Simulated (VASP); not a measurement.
ZnO: Born-charge calculation (part 1 of 2)

The run: Born-charge calculation of ZnO (P6₃mc, 4 atoms in the cell). Method and program: Kohn-Sham DFT of a periodic cell, LDA, VASP PAW LDA potentials, recommended, no spin polarisation (VASP 6.6.1).

The structure derives from an entry of the Crystallography Open Database.

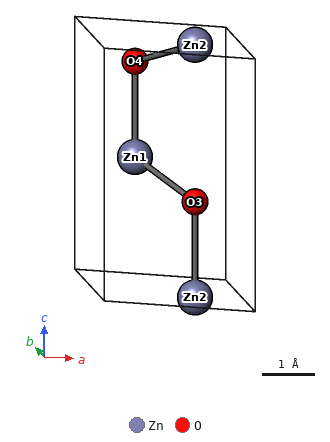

*The structure (ball-and-stick view of the cell of the calculation, seen slightly off an axis; atoms are numbered from 1 in the order of the input). An atom can appear more than once, as a periodic image.*

Near neighbours in the periodic cell (some may lie outside the picture): Zn has 4 O at 1.90 to 1.91 Å; O has 4 Zn at 1.90 to 1.91 Å.

## INCAR
```
SYSTEM = ZnO
PREC = Accurate
ENCUT = 350
EDIFF = 1E-8
ISMEAR = 0
SIGMA = 0.02
LREAL = .False.
LASPH = .True.
NELM = 100
ALGO = Fast
ISIF = 2
LWAVE = .False.
LCHARG = .False.
GGA = CA
LEPSILON = .True.
IBRION = 8
NSW = 1
KPAR = 4
```

## KPOINTS
```
regular mesh
0
Gamma
  6 6 4
  0 0 0
```

## POSCAR
```
ZnO                                     
1.0
    3.1248278991      0.0000000000     -0.0000000000
   -1.5624139496      2.7061803407     -0.0000000000
   -0.0000000000      0.0000000000      5.0425921502
  Zn              O             
     2     2
Direct
     0.3333333300000021    0.6666666699999979    0.5001160452581268
     0.6666666699999979    0.3333333300000021    0.0001160452581269
     0.6666666699999979    0.3333333300000021    0.3788939547418740
     0.3333333300000021    0.6666666699999979    0.8788939547418742
```

Hardware: 4 threads of AMD EPYC (Zen 3), 1656 GiB of memory available, shared host.

Run as:
```bash
cat potpaw_LDA.64/Zn/POTCAR potpaw_LDA.64/O/POTCAR > POTCAR
mpirun -np 4 vasp_std > vasp.out
```

## OSZICAR
```
N       E                     dE             d eps       ncg     rms          rms(c)
DAV:   1     0.229522516880E+03    0.22952E+03   -0.15313E+04   956   0.193E+03
DAV:   2    -0.282683724427E+01   -0.23235E+03   -0.22555E+03   978   0.379E+02
DAV:   3    -0.237708302086E+02   -0.20944E+02   -0.20826E+02  1086   0.129E+02
DAV:   4    -0.240543055230E+02   -0.28348E+00   -0.28338E+00  1002   0.160E+01
DAV:   5    -0.240562085060E+02   -0.19030E-02   -0.19029E-02  1092   0.121E+00    0.174E+01
RMM:   6    -0.212005838562E+02    0.28556E+01   -0.93250E+00   924   0.201E+01    0.131E+01
RMM:   7    -0.211899419981E+02    0.10642E-01   -0.13640E+00   924   0.111E+01    0.522E+00
RMM:   8    -0.211444627726E+02    0.45479E-01   -0.21271E-01   924   0.443E+00    0.279E+00
RMM:   9    -0.211383321644E+02    0.61306E-02   -0.68556E-02   925   0.279E+00    0.235E-01
RMM:  10    -0.211376736024E+02    0.65856E-03   -0.18290E-02   927   0.767E-01    0.939E-02
[... 162 further cycles ...]
RMM:   7    -0.372957422835E+00   -0.15189E-04   -0.53942E-06  1551   0.867E-03    0.978E-04
RMM:   8    -0.372968784645E+00   -0.11362E-04   -0.68262E-07  1630   0.324E-03    0.625E-04
RMM:   9    -0.372963119457E+00    0.56652E-05    0.67164E-07  1513   0.106E-03    0.103E-04
RMM:  10    -0.372962733032E+00    0.38643E-06    0.78674E-08  1803   0.316E-04    0.561E-05
RMM:  11    -0.372962834041E+00   -0.10101E-06    0.29699E-07  1789   0.158E-04    0.274E-05
RMM:  12    -0.372962716496E+00    0.11755E-06    0.25436E-07  1853   0.154E-04    0.638E-06
RMM:  13    -0.372962755089E+00   -0.38593E-07    0.32429E-07  1908   0.131E-04    0.330E-06
RMM:  14    -0.372962771264E+00   -0.16175E-07    0.46842E-07  2002   0.125E-04    0.538E-07
RMM:  15    -0.372962787416E+00   -0.16152E-07    0.35048E-07  2021   0.123E-04    0.357E-07
RMM:  16    -0.372962788827E+00   -0.14111E-08    0.43643E-07  2058   0.123E-04    0.863E-08
 Linear response finished
```

## Parts of OUTCAR
```
SYSTEM = ZnO
   PREC = Accurate
   ENCUT = 350
   EDIFF = 1E-8
   ISMEAR = 0
   LREAL = .False.
   LASPH = .True.
   NELM = 100
   ISIF = 2
   GGA = CA
   LEPSILON = .True.
   IBRION = 8
   NSW = 1

 ion  position               nearest neighbor table
   1  0.333  0.667  0.500-   3 1.90   3 1.90   3 1.90   4 1.91
   2  0.667  0.333  0.000-   4 1.90   4 1.90   4 1.90   3 1.91
   3  0.667  0.333  0.379-   1 1.90   1 1.90   1 1.90   2 1.91
   4  0.333  0.667  0.879-   2 1.90   2 1.90   2 1.90   1 1.91

  LATTYP: Found a hexagonal cell.
 ALAT       =     3.1248278991
 C/A-ratio  =     1.6137183592

  Lattice vectors:

 A1 = (   3.1248278991,   0.0000000000,   0.0000000000)
 A2 = (  -1.5624139496,   2.7061803407,   0.0000000000)
 A3 = (   0.0000000000,   0.0000000000,   5.0425921502)

Analysis of symmetry for initial positions (statically):
=====================================================================
 Subroutine PRICEL returns:
 Original cell was already a primitive cell.

 Routine SETGRP: Setting up the symmetry group for a
 hexagonal supercell.

 Subroutine GETGRP returns: Found 12 space group operations
 (whereof  6 operations were pure point group operations)
 out of a pool of 24 trial point group operations.

The static configuration has the point symmetry C_3v.
 The point group associated with its full space group is C_6v.

Analysis of symmetry for dynamics (positions and initial velocities):
=====================================================================
 Subroutine PRICEL returns:
 Original cell was already a primitive cell.

 Routine SETGRP: Setting up the symmetry group for a
 hexagonal supercell.

 Subroutine GETGRP returns: Found 12 space group operations
 (whereof  6 operations were pure point group operations)
 out of a pool of 24 trial point group operations.

The dynamic configuration has the point symmetry C_3v.
 The point group associated with its full space group is C_6v.

 Subroutine INISYM returns: Found 12 space group operations
 (whereof  6 operations are pure point group operations),
 and found     1 'primitive' translations

----------------------------------------------------------------------------------------

                                     Primitive cell

  volume of cell :      42.6419

  direct lattice vectors                    reciprocal lattice vectors
     3.124827899  0.000000000  0.000000000     0.320017624  0.184762262  0.000000000
    -1.562413950  2.706180341  0.000000000     0.000000000  0.369524523  0.000000000
     0.000000000  0.000000000  5.042592150     0.000000000  0.000000000  0.198310704

  length of vectors
     3.124827899  3.124827897  5.042592150     0.369524523  0.369524523  0.198310704

  position of ions in fractional coordinates (direct lattice)
     0.333333330  0.666666670  0.500116045
     0.666666670  0.333333330  0.000116045
     0.666666670  0.333333330  0.378893955
     0.333333330  0.666666670  0.878893955

  ion indices of the primitive-cell ions
   primitive index   ion index
                 1           1
                 2           2
                 3           3
                 4           4

----------------------------------------------------------------------------------------

 KPOINTS: regular mesh

Automatic generation of k-mesh.
 Grid dimensions read from file:
 generate k-points for:    6    6    4

 Generating k-lattice:

  Cartesian coordinates                     Fractional coordinates (reciprocal lattice)
     0.053336271  0.030793710  0.000000000     0.166666667  0.000000000  0.000000000
     0.000000000  0.061587421  0.000000000     0.000000000  0.166666667  0.000000000
     0.000000000  0.000000000  0.049577676     0.000000000  0.000000000  0.250000000

  Length of vectors
     0.061587420  0.061587421  0.049577676

  Shift w.r.t. Gamma in fractional coordinates (k-lattice)
     0.000000000  0.000000000  0.000000000

 Subroutine IBZKPT returns following result:
 ===========================================

 Found     21 irreducible k-points:

 Following reciprocal coordinates:
            Coordinates               Weight
  0.000000  0.000000  0.000000      1.000000
  0.166667  0.000000  0.000000      6.000000
  0.333333 -0.000000  0.000000      6.000000
  0.500000  0.000000  0.000000      3.000000
  0.166667  0.166667  0.000000      6.000000
  0.333333  0.166667  0.000000     12.000000
  0.333333  0.333333  0.000000      2.000000
  0.000000  0.000000  0.250000      2.000000
  0.166667  0.000000  0.250000     12.000000
  0.333333 -0.000000  0.250000     12.000000
  0.500000  0.000000  0.250000      6.000000
  0.166667  0.166667  0.250000     12.000000
  0.333333  0.166667  0.250000     24.000000
  0.333333  0.333333  0.250000      4.000000
  0.000000  0.000000  0.500000      1.000000
  0.166667  0.000000  0.500000      6.000000
  0.333333 -0.000000  0.500000      6.000000
  0.500000  0.000000  0.500000      3.000000
  0.166667  0.166667  0.500000      6.000000
  0.333333  0.166667  0.500000     12.000000
  0.333333  0.333333  0.500000      2.000000
   k-points           NKPTS =     21   k-points in BZ     NKDIM =     21   number of bands    NBANDS=     22
   number of dos      NEDOS =    301   number of ions     NIONS =      4
   total plane-waves  NPLWV =  12800
   dimension x,y,z NGX =    20 NGY =   20 NGZ =   32
   dimension x,y,z NGXF=    40 NGYF=   40 NGZF=   64
   ions per type =               2   2
   NGX,Y,Z   is equivalent  to a cutoff of  10.64, 10.64, 10.55 a.u.
   NGXF,Y,Z  is equivalent  to a cutoff of  21.28, 21.28, 21.10 a.u.
 SYSTEM =  ZnO
   PREC   = accura    normal or accurate (medium, high low for compatibility)
   ISTART =      0    job   : 0-new  1-cont  2-samecut
   ICHARG =      2    charge: 1-file 2-atom 10-const
   ISPIN  =      1    spin polarized calculation?
   LNONCOLLINEAR =      F non collinear calculations
   LSORBIT =      F    spin-orbit coupling
   LASPH  =      T    aspherical Exc in radial PAW
   ENCUT  =  350.0 eV  25.72 Ry    5.07 a.u.   4.77  4.77  7.69*2*pi/ulx,y,z
   NELM   =    100;   NELMIN=  2; NELMDL= -5     # of ELM steps
   EDIFF  = 0.1E-07   stopping-criterion for ELM
   LREAL  =      F    real-space projection
   EDIFFG = 0.1E-06   stopping-criterion for IOM
   NSW    =      1    number of steps for IOM
   IBRION =      8    ionic relax: 0-MD 1-quasi-New 2-CG
   NFREE  =      0    steps in history (QN), initial steepest desc. (CG)
   ISIF   =      2    stress and relaxation
   ISYM   =      2    0-nonsym 1-usesym 2-fastsym
   POTIM  = 0.5000    time-step for ionic-motion
   TEBEG  =    0.0;   TEEND  =   0.0 temperature during run
   PSTRESS=    0.0 pullay stress
   NELECT =      36.0000    total number of electrons
   NUPDOWN=      -1.0000    fix difference up-down
   EMIN   =  10.00;   EMAX   =-10.00  energy-range for DOS
   EFERMI =   0.00;   METHOD = LEGACY
   ISMEAR =     0;   SIGMA  =   0.02  broadening in eV -4-tet -1-fermi 0-gaus
   EFERMI_NEDOS =   21; number of points for ismear=-14 and -15
   IALGO  =     68    algorithm
   IMIX   =      4    mixing-type and parameters
     AMIX     =   0.40;   BMIX     =  1.00
     AMIX_MAG =   1.60;   BMIX_MAG =  1.00
  volume/ion in A,a.u.               =      10.66        71.94
  Fermi-wavevector in a.u.,A,eV,Ry     =   1.547260  2.923898 32.572552  2.394015
  Thomas-Fermi vector in A             =   2.652379
   LORBIT       =      0    0 simple, 1 ext, 2 COOP (PROOUT), +10 PAW based schemes
   GGA     = CA    functional components
   LHFCALC =     F    Hartree Fock is set to
   AEXX    =    0.0000 exact exchange contribution
   IVDW    =     0    specifies the selected vdW correction
   LEPSILON=     T    determine dielectric tensor
   LRPA    =     F    only Hartree local field effects (RPA)
 non-spin polarized calculation
 RMM-DIIS sequential band-by-band and
 Gauss-broadening in eV      SIGMA  =   0.02
  energy-cutoff  :      350.00
  volume of cell :       42.64
 maximum number of plane-waves:       656
 NGX is ok and might be reduce to    20
   NGX =  9   NGY =  9   NGZ = 15

--------------------------------------- Ionic step        1  -------------------------------------------

 number of electron      36.0000036 magnetization

 E-fermi :   2.0471     XC(G=0): -12.0578     alpha+bet : -8.8578

 val. band max:        1.9611628343   @ k =   0.0000   0.0000   0.0000
 cond. band min:       2.8579942765   @ k =   0.0000   0.0000   0.0000
 fundamental gap:      0.8968314422
 Fermi energy:         2.0470958295

 k-point     1 :       0.0000    0.0000    0.0000
  band No.  band energies     occupation
      1     -16.8522      2.00000
      2     -15.8955      2.00000
      3      -4.6767      2.00000
      4      -4.4198      2.00000
      5      -4.4198      2.00000
      6      -4.3654      2.00000
      7      -4.1843      2.00000
      8      -4.1843      2.00000
      9      -2.8771      2.00000
     10      -2.8771      2.00000
     11      -2.6016      2.00000
     12      -2.6016      2.00000
     13      -2.2693      2.00000
     14       1.0399      2.00000
     15       1.0399      2.00000
     16       1.8408      2.00000
     17       1.9612      2.00000
     18       1.9612      2.00000
     19       2.8580      0.00000
     20       7.4799      0.00000
     21      10.4870      0.00000
     22      15.2394      0.00000

 k-point     2 :       0.1667    0.0000    0.0000
  band No.  band energies     occupation
      1     -16.6611      2.00000
      2     -15.8181      2.00000
      3      -4.6568      2.00000
      4      -4.4095      2.00000
      5      -4.3232      2.00000
      6      -4.2966      2.00000
      7      -4.1698      2.00000
      8      -4.0439      2.00000
      9      -2.9612      2.00000
     10      -2.8800      2.00000
     11      -2.5858      2.00000
     12      -2.5232      2.00000
     13      -2.2881      2.00000
     14       0.0342      2.00000
     15       0.6199      2.00000
     16       0.8405      2.00000
     17       1.6225      2.00000
     18       1.7379      2.00000
     19       4.3539      0.00000
     20       8.5935      0.00000
     21      10.3558      0.00000
     22      13.0458      0.00000

 k-point     3 :       0.3333   -0.0000    0.0000
  band No.  band energies     occupation
      1     -16.2258      2.00000
      2     -15.6767      2.00000
      3      -4.8997      2.00000
      4      -4.4668      2.00000
      5      -4.1649      2.00000
      6      -4.0009      2.00000
      7      -3.6914      2.00000
      8      -3.6857      2.00000
      9      -3.0303      2.00000
     10      -2.7808      2.00000
     11      -2.5581      2.00000
     12      -2.5302      2.00000
     13      -2.0992      2.00000
     14      -1.5296      2.00000
     15      -0.4495      2.00000
     16      -0.2187      2.00000
     17       0.9829      2.00000
     18       1.2558      2.00000
     19       6.4435      0.00000
     20       9.7671      0.00000
     21      10.0167      0.00000
     22      11.1709      0.00000

 k-point     4 :       0.5000    0.0000    0.0000
  band No.  band energies     occupation
      1     -15.9514      2.00000
      2     -15.6585      2.00000
      3      -4.8057      2.00000
      4      -4.7023      2.00000
      5      -4.1184      2.00000
      6      -3.7963      2.00000
      7      -3.6481      2.00000
      8      -3.4655      2.00000
      9      -2.8543      2.00000
     10      -2.6513      2.00000
     11      -2.5373      2.00000
     12      -2.4456      2.00000
     13      -2.0268      2.00000
     14      -1.9426      2.00000
     15      -1.2345      2.00000
     16      -0.7080      2.00000
     17       0.4577      2.00000
     18       0.9609      2.00000
     19       8.1130      0.00000
     20       8.8124      0.00000
     21       9.5053      0.00000
     22      11.0966      0.00000

 k-point     5 :       0.1667    0.1667    0.0000
  band No.  band energies     occupation
      1     -16.3454      2.00000
      2     -15.7075      2.00000
      3      -4.7483      2.00000
      4      -4.4932      2.00000
      5      -4.1643      2.00000
      6      -4.1296      2.00000
      7      -3.8605      2.00000
      8      -3.7755      2.00000
      9      -3.0335      2.00000
     10      -2.8592      2.00000
     11      -2.5689      2.00000
     12      -2.4920      2.00000
     13      -2.1446      2.00000
     14      -0.9107      2.00000
     15      -0.5092      2.00000
     16       0.0602      2.00000
     17       1.2073      2.00000
     18       1.2189      2.00000
     19       6.0046      0.00000
     20       9.7725      0.00000
     21      10.4652      0.00000
     22      11.6119      0.00000

 [... the levels of 15 k-points are left out ...]

 k-point    21 :       0.3333    0.3333    0.5000
  band No.  band energies     occupation
      1     -15.7139      2.00000
      2     -15.7139      2.00000
      3      -4.5874      2.00000
      4      -4.5874      2.00000
      5      -4.2855      2.00000
      6      -4.2855      2.00000
      7      -3.5256      2.00000
      8      -3.5256      2.00000
      9      -2.8846      2.00000
     10      -2.8846      2.00000
     11      -2.1866      2.00000
     12      -2.1866      2.00000
     13      -2.0445      2.00000
     14      -2.0445      2.00000
     15      -1.1121      2.00000
     16      -1.1121      2.00000
     17       0.4692      2.00000
     18       0.4692      2.00000
     19       9.9880      0.00000
     20       9.9890      0.00000
     21      10.3052      0.00000
     22      10.3760      0.00000
```

Time and hardware: the VASP run behind this (4 atoms in its input) needed 80 s (wall time) on 4 MPI ranks of AMD EPYC 7R13 (Zen 3). The machine was shared with other jobs.
